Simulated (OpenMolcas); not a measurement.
V³⁺: multiconfigurational calculation

System: V³⁺, among 6 point charges of −1.5 e at 2.05 Å, trigonal antiprism (D3d), axial distortion 1.04, whose field is part of the energies.
Method: state-averaged CASSCF, active space 2 electrons in the shell 3d, basis ANO-RCC-VDZP, DKH2 scalar Hamiltonian, spin-orbit coupling by RASSI with atomic mean-field integrals (OpenMolcas).

### Input file
```
&GATEWAY
Coord
1

V 0.0 0.0 0.0
Basis=ANO-RCC-VDZP
Group=XYZ
NoMove
AngMom=0.0 0.0 0.0
AMFI
XField
3 Angstrom 0
0.000000 1.717812 1.118759 -1.500000
1.487669 -0.858906 1.118759 -1.500000
1.487669 0.858906 -1.118759 -1.500000
&SEWARD
&RASSCF
FileOrb=start.orb
Symmetry=1
Spin=3
nActEl=2 0 0
Inactive=3 6
Ras2=5 0
CIRoot=10 10 1
SDav=10
CIMx=300
Iter=120 100
PrWF=0.3
OrbListing=Nothing
MaxOrb=0
>>> COPY $Project.JobIph JOB001
&RASSCF
FileOrb=start.orb
Symmetry=1
Spin=1
nActEl=2 0 0
Inactive=3 6
Ras2=5 0
CIRoot=15 15 1
SDav=15
CIMx=300
Iter=120 100
PrWF=0.3
OrbListing=Nothing
MaxOrb=0
>>> COPY $Project.JobIph JOB002
&RASSI
NrOfJobIphs=2 10 15
1 2 3 4 5 6 7 8 9 10
1 2 3 4 5 6 7 8 9 10 11 12 13 14 15
IphNames
JOB001
JOB002
EJob
SpinOrbit
DIPRint=1.0
SOCoupling=1000.0
Subsets=2
Property=9
'ANGMOM' 1 'ANGMOM' 2 'ANGMOM' 3 'MLTPL  1' 1 'MLTPL  1' 2 'MLTPL  1' 3
'AMFI' 1 'AMFI' 2 'AMFI' 3
SOProperty=3
'ANGMOM' 1 'ANGMOM' 2 'ANGMOM' 3
```

The file start.orb holds starting orbitals from an earlier step. A driver script formed the levels outside the program, from RASSI's spin-orbit matrix and the active-space energies, averaged over the components of each term or state.

Hardware: 1 thread of Arm Neoverse V2, 24 GiB of memory available, shared host.

Launched with:
```bash
OMP_NUM_THREADS=1 MOLCAS_MEM=1689 MOLCAS_PROJECT=a pymolcas a.inp > a.log  # once for each step of the input, in one work folder
```

### Output (extracts)
```
--- SEWARD ---
Basis set label: V.ANO-RCC...5S4P2D1F.

      Electronic valence basis set:
      ------------------
      Associated Effective Charge  23.000000 au
      Associated Actual Charge     23.000000 au
      Nuclear Model: Point charge

      Shell  nPrim  nBasis  Cartesian Spherical Contaminant
         s      21       5        X
         p      15       4        X
         d      10       2                 X
         f       6       1                 X
                  Relativistic Douglas-Kroll-Hess integrals:
                    - DKH order of Hamiltonian: 2
                    - DKH order of Properties : 0
                  Atomic mean-field integrals
--- RASSCF ---
Wave function specifications:
      -----------------------------

      Number of closed shell electrons          18
      Number of electrons in active shells       2
      Max number of holes in RAS1 space          0
      Max nr of electrons in RAS3 space          0
      Number of inactive orbitals                9
      Number of active orbitals                  5
      Number of secondary orbitals              20
      Spin quantum number                      1.0
      State symmetry                             1
Orbital specifications:
      -----------------------

      Symmetry species                           1   2
                                                ag  au
      Frozen orbitals                            0   0
      Inactive orbitals                          3   6
      Active orbitals                            5   0
      RAS1 orbitals                              0   0
      RAS2 orbitals                              5   0
      RAS3 orbitals                              0   0
      Secondary orbitals                         7  13
      Deleted orbitals                           0   0
      Number of basis functions                 15  19
      Number of CSFs                            10
      Number of root(s) required                10
      Iter CI   SX   CI       RASSCF       Energy    max ROT     max BLB   max BLB  Level Ln srch  Step   QN
          iter iter root      energy       change     param      element    value   shift minimum  type update
 Nr of preliminary CI iterations:   1
        1   1    7    0  -953.16314381    0.00E+00  -1.86E-01*   4  10 2 -3.28E-01*  0.53   0.00    SX    NO
        2   1    7    0  -953.32211303   -1.59E-01*  2.74E-02    6  12 2  7.22E-02*  0.68   0.00    SX    NO
        3   1    7    0  -953.32720529   -5.09E-03*  1.10E-02    6  12 2  1.93E-02*  0.68   0.00    SX    NO
        4   1    6    0  -953.32780928   -6.04E-04*  3.87E-03    6  12 2  6.87E-03*  0.69   0.00    SX    NO
        5   1    6    0  -953.32788565   -7.64E-05* -2.14E-03    6  12 2  2.38E-03*  0.69   1.56    LS   YES
        6   1    5    0  -953.32789693   -1.13E-05*  4.76E-04    6   9 2 -3.44E-04*  0.69   1.01    QN   YES
        7   1    5    0  -953.32789717   -2.41E-07*  2.93E-04    6   9 2 -1.12E-04*  0.69   1.62    LS   YES
        8   1    5    0  -953.32789721   -4.10E-08* -1.36E-04    4   7 2  3.46E-05   0.69   1.00    QN   YES
        9   1    5    0  -953.32789722   -7.32E-09  -1.41E-04    4   7 2  1.87E-05   0.69   1.85    QN   YES
      Convergence after  9 iterations
       10   1    5    0  -953.32789722   -2.42E-09  -1.41E-04    3   9 1 -2.52E-06   0.69   1.85    QN   YES
      Natural orbitals and occupation numbers for root  1
      sym 1:  -0.000000   0.044969   0.955031   0.044969   0.955031
      Natural orbitals and occupation numbers for root  2
      sym 1:   0.955032  -0.000000   0.044968   0.044968   0.955032
      Natural orbitals and occupation numbers for root  3
      sym 1:   0.998714   0.001286  -0.000000   0.998714   0.001286
::    RASSCF root number  1 Total energy:   -953.36124951
::    RASSCF root number  2 Total energy:   -953.36124951
::    RASSCF root number  3 Total energy:   -953.36100753
::    RASSCF root number  4 Total energy:   -953.34774953
::    RASSCF root number  5 Total energy:   -953.34774953
::    RASSCF root number  6 Total energy:   -953.34527110
::    RASSCF root number  7 Total energy:   -953.32980210
::    RASSCF root number  8 Total energy:   -953.27744020
::    RASSCF root number  9 Total energy:   -953.27744020
::    RASSCF root number 10 Total energy:   -953.27001296
--- RASSCF ---
Wave function specifications:
      -----------------------------

      Number of closed shell electrons          18
      Number of electrons in active shells       2
      Max number of holes in RAS1 space          0
      Max nr of electrons in RAS3 space          0
      Number of inactive orbitals                9
      Number of active orbitals                  5
      Number of secondary orbitals              20
      Spin quantum number                      0.0
      State symmetry                             1
Orbital specifications:
      -----------------------

      Symmetry species                           1   2
                                                ag  au
      Frozen orbitals                            0   0
      Inactive orbitals                          3   6
      Active orbitals                            5   0
      RAS1 orbitals                              0   0
      RAS2 orbitals                              5   0
      RAS3 orbitals                              0   0
      Secondary orbitals                         7  13
      Deleted orbitals                           0   0
      Number of basis functions                 15  19
      Number of CSFs                            15
      Number of root(s) required                15
      Iter CI   SX   CI       RASSCF       Energy    max ROT     max BLB   max BLB  Level Ln srch  Step   QN
          iter iter root      energy       change     param      element    value   shift minimum  type update
 Nr of preliminary CI iterations:   1
        1   1    5    0  -953.25548377    0.00E+00   1.22E-02    7  14 1 -6.83E-03*  0.69   0.00    SX    NO
        2   1    6    0  -953.25607423   -5.90E-04* -3.28E-03    5  11 2 -5.62E-03*  0.68   0.00    SX    NO
        3   1    6    0  -953.25614060   -6.64E-05*  1.23E-03    6  10 2 -2.02E-03*  0.68   0.00    SX    NO
        4   1    6    0  -953.25615013   -9.54E-06*  4.55E-04    6  10 2 -7.55E-04*  0.68   0.00    SX    NO
        5   1    5    0  -953.25615154   -1.41E-06*  2.87E-04    6  10 2 -2.83E-04*  0.68   1.63    LS   YES
        6   1    5    0  -953.25615179   -2.48E-07*  7.74E-05    4  12 2  2.04E-05   0.68   1.00    QN   YES
        7   1    4    0  -953.25615179   -6.83E-09   1.26E-04    6  10 1  1.13E-05   0.68   2.34    QN   YES
      Convergence after  7 iterations
        8   1    4    0  -953.25615180   -3.78E-09   1.26E-04    4   9 2 -4.62E-06   0.68   2.34    QN   YES
      Natural orbitals and occupation numbers for root  1
      sym 1:   0.402397   0.026797   0.402386   0.026803   1.141616
      Natural orbitals and occupation numbers for root  2
      sym 1:   0.750853   0.251075   0.000000   0.748740   0.249332
      Natural orbitals and occupation numbers for root  3
      sym 1:   0.859668   0.004436   0.160022   0.554171   0.421704
::    RASSCF root number  1 Total energy:   -953.29535554
::    RASSCF root number  2 Total energy:   -953.29528694
::    RASSCF root number  3 Total energy:   -953.29528694
::    RASSCF root number  4 Total energy:   -953.29112274
::    RASSCF root number  5 Total energy:   -953.29112273
::    RASSCF root number  6 Total energy:   -953.26091718
::    RASSCF root number  7 Total energy:   -953.25973908
::    RASSCF root number  8 Total energy:   -953.25973908
::    RASSCF root number  9 Total energy:   -953.25135254
::    RASSCF root number 10 Total energy:   -953.25135254
::    RASSCF root number 11 Total energy:   -953.24881934
::    RASSCF root number 12 Total energy:   -953.24874557
::    RASSCF root number 13 Total energy:   -953.24134489
::    RASSCF root number 14 Total energy:   -953.24134489
::    RASSCF root number 15 Total energy:   -953.11074694
--- RASSI ---
SPIN-FREE ENERGIES:
  (Shifted by EMIN (a.u.) =       -953.3612495149)

 SF State       Relative EMIN(au)   Rel lowest level(eV)    D:o, cm**(-1)      L_eff

     1             0.0000000000        0.0000000000              0.0000         3.0
     2             0.0000000025        0.0000000678              0.0005         3.0
     3             0.0002419896        0.0065848724             53.1106         3.0
     4             0.0134999828        0.3673532466           2962.9038         3.0
     5             0.0134999871        0.3673533628           2962.9047         3.0
     6             0.0159784155        0.4347948351           3506.8568         3.0
     7             0.0314474115        0.8557276605           6901.9090         3.0
    11             0.0658939728        1.7930663455          14462.0554         2.3
    12             0.0659625762        1.7949331396          14477.1121         2.1
    13             0.0659625790        1.7949332136          14477.1127         2.1
    14             0.0701267781        1.9082468460          15391.0488         2.5
    15             0.0701267836        1.9082469955          15391.0500         2.5
     8             0.0838093143        2.2805676217          18394.0184         1.0
     9             0.0838093143        2.2805676217          18394.0184         1.0
    10             0.0912365502        2.4826730082          20024.1082         1.0
    16             0.1003323363        2.7301819560          22020.4025         3.8
    17             0.1015104340        2.7622396282          22278.9651         3.9
    18             0.1015104353        2.7622396623          22278.9654         3.9
    19             0.1098969719        2.9904489491          24119.5974         3.9
    20             0.1098969757        2.9904490539          24119.5982         3.9
    21             0.1124301777        3.0593809921          24675.5718         3.9
    22             0.1125039474        3.0613883661          24691.7624         4.0
    23             0.1199046202        3.2627709317          26316.0223         3.8
    24             0.1199046202        3.2627709317          26316.0223         3.8
    25             0.2505025797        6.8165224523          54978.9613         0.3
     Dipole printing threshold changed to   1.00000000E+00
Eigenvalues of complex Hamiltonian:
   -----------------------------------
  (Shifted by EMIN (a.u.) =       -953.3612495149)

 SO State       Relative EMIN(au)   Rel lowest level(eV)    D:o, cm**(-1)     J-value

     1            -0.0008477285        0.0000000000              0.0000         2.1
     2            -0.0008477264        0.0000000558              0.0004         2.1
     3            -0.0007474481        0.0027287690             22.0090         1.8
     4            -0.0007124856        0.0036801459             29.6824         2.4
     5            -0.0007124850        0.0036801618             29.6825         2.4
     6             0.0005650869        0.0384446647            310.0771         2.6
     7             0.0008249416        0.0455156717            367.1087         3.0
     8             0.0008249425        0.0455156969            367.1089         3.0
     9             0.0015289573        0.0646729150            521.6222         3.3
    10             0.0132923534        0.3847712305           3103.3893         2.8
    11             0.0133093869        0.3852347358           3107.1277         2.8
    12             0.0134728465        0.3896826982           3143.0029         3.0
    13             0.0134728505        0.3896828049           3143.0038         3.0
    14             0.0137589583        0.3974681955           3205.7972         3.0
    15             0.0137589582        0.3974681941           3205.7972         3.0
    16             0.0160325270        0.4593351524           3704.7879         1.8
    17             0.0160325272        0.4593351571           3704.7879         1.8
    18             0.0160789147        0.4605974258           3714.9688         2.0
    19             0.0315358363        0.8812016897           7107.3709         2.8
    20             0.0315484525        0.8815449929           7110.1399         2.5
    21             0.0315484525        0.8815449926           7110.1399         2.5
    22             0.0658644372        1.8153305072          14641.6280         2.3
    23             0.0659198927        1.8168395301          14653.7991         1.4
    24             0.0659198954        1.8168396035          14653.7996         1.4
    25             0.0700365966        1.9288607481          15557.3111         2.1
    26             0.0700366020        1.9288608966          15557.3123         2.1
    27             0.0832612872        2.2887229125          18459.7952         0.9
    28             0.0833252790        2.2904642174          18473.8398         1.0
    29             0.0838333703        2.3042900864          18585.3529         1.3
    30             0.0838333702        2.3042900854          18585.3529         1.3
    31             0.0843853747        2.3193108929          18706.5039         1.0
    32             0.0843853747        2.3193108925          18706.5039         1.0
    33             0.0913056434        2.5076209962          20225.3273         1.4
    34             0.0913056434        2.5076209967          20225.3273         1.4
    35             0.0913074717        2.5076707464          20225.7286         1.7
    36             0.1003736157        2.7543730938          22215.5172         3.7
    37             0.1015308754        2.7858637349          22469.5064         3.5
    38             0.1015308767        2.7858637696          22469.5066         3.5
    39             0.1099101913        3.0138765341          24308.5536         3.2
    40             0.1099101951        3.0138766388          24308.5545         3.2
    41             0.1124413342        3.0827524419          24864.0753         3.0
Weights of the five most important spin-orbit-free states for each spin-orbit state.

 SO State  Total energy (au)           Spin-free states, spin, and weights
 -------------------------------------------------------------------------------------------------------
    1        -0.000848       1 1.0  0.5431    3 1.0  0.2655    2 1.0  0.1793    5 1.0  0.0067    4 1.0  0.0026
    2        -0.000848       2 1.0  0.5431    3 1.0  0.2655    1 1.0  0.1793    4 1.0  0.0067    5 1.0  0.0026
    3        -0.000747       3 1.0  0.5859    1 1.0  0.2044    2 1.0  0.2044    5 1.0  0.0025    4 1.0  0.0025
    4        -0.000712       2 1.0  0.5267    1 1.0  0.3167    3 1.0  0.1525    4 1.0  0.0023    6 1.0  0.0016
    5        -0.000712       1 1.0  0.5267    2 1.0  0.3167    3 1.0  0.1525    5 1.0  0.0023    6 1.0  0.0016
    6         0.000565       2 1.0  0.4978    1 1.0  0.4978    6 1.0  0.0022    4 1.0  0.0011    5 1.0  0.0011
    7         0.000825       3 1.0  0.5762    1 1.0  0.4189    5 1.0  0.0025    4 1.0  0.0015    6 1.0  0.0009
    8         0.000825       3 1.0  0.5762    2 1.0  0.4189    4 1.0  0.0025    5 1.0  0.0015    6 1.0  0.0009
    9         0.001529       3 1.0  0.4109    2 1.0  0.2945    1 1.0  0.2945   21 0.0  0.0001   16 0.0  0.0000
   10         0.013292       4 1.0  0.4944    5 1.0  0.4944    7 1.0  0.0055    3 1.0  0.0031    1 1.0  0.0010
   11         0.013309       4 1.0  0.4868    5 1.0  0.4867    6 1.0  0.0250    1 1.0  0.0008    2 1.0  0.0008
   12         0.013473       4 1.0  0.9594    6 1.0  0.0221    5 1.0  0.0084    7 1.0  0.0037    2 1.0  0.0028
```

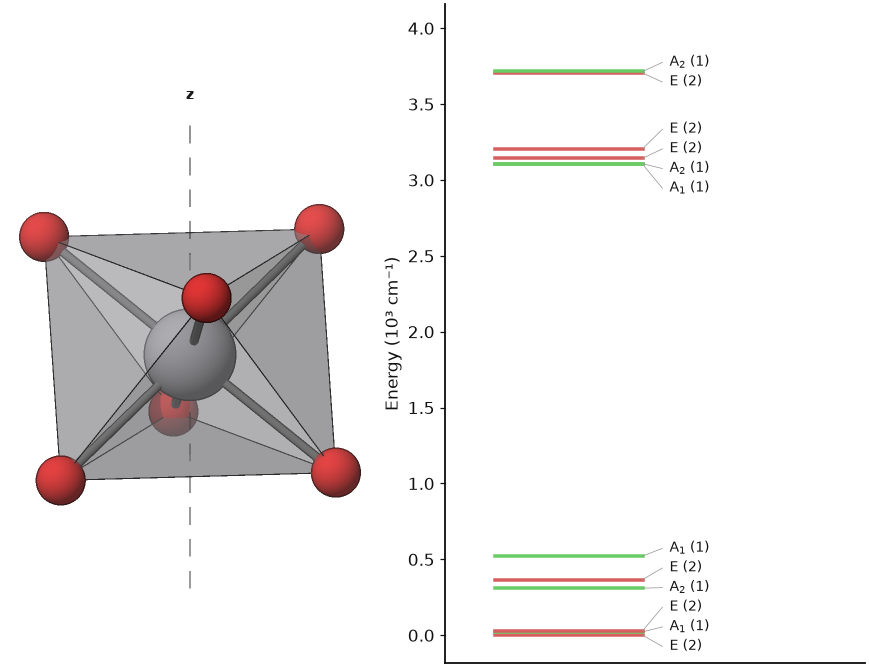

Figure 1. V³⁺ (3d²) among 6 point charges of −1.5 e at 2.05 Å, arranged as: trigonal antiprism (D3d), axial distortion 1.04, with its levels. Labels give the representation in O, Td, D4 or D3 as the site allows (double group for half-integer spin) where it could be assigned and, in brackets, the degeneracy; spin-free states, where drawn, share the zero of the spin-orbit levels. The ground level is E, doubly degenerate, 100 % from states of spin multiplicity 3. Its principal g values are 0.00, 0.00 and 0.21, easy-axis. The next level lies at 22 cm⁻¹ (A₁).

### Results in brief

- outcome: converged
- energy of the lowest spin-free term: −953.36125 hartree
- energy of the lowest spin-orbit level: −953.36210 hartree
- largest spread among components of a term: 0.0 cm⁻¹
- wall time: 4 s

### Notes

Without dynamic correlation the splittings between terms come out too large, often by 20 to 50 %. Caveats: point charges lack covalency, field too small at true ligand charges.
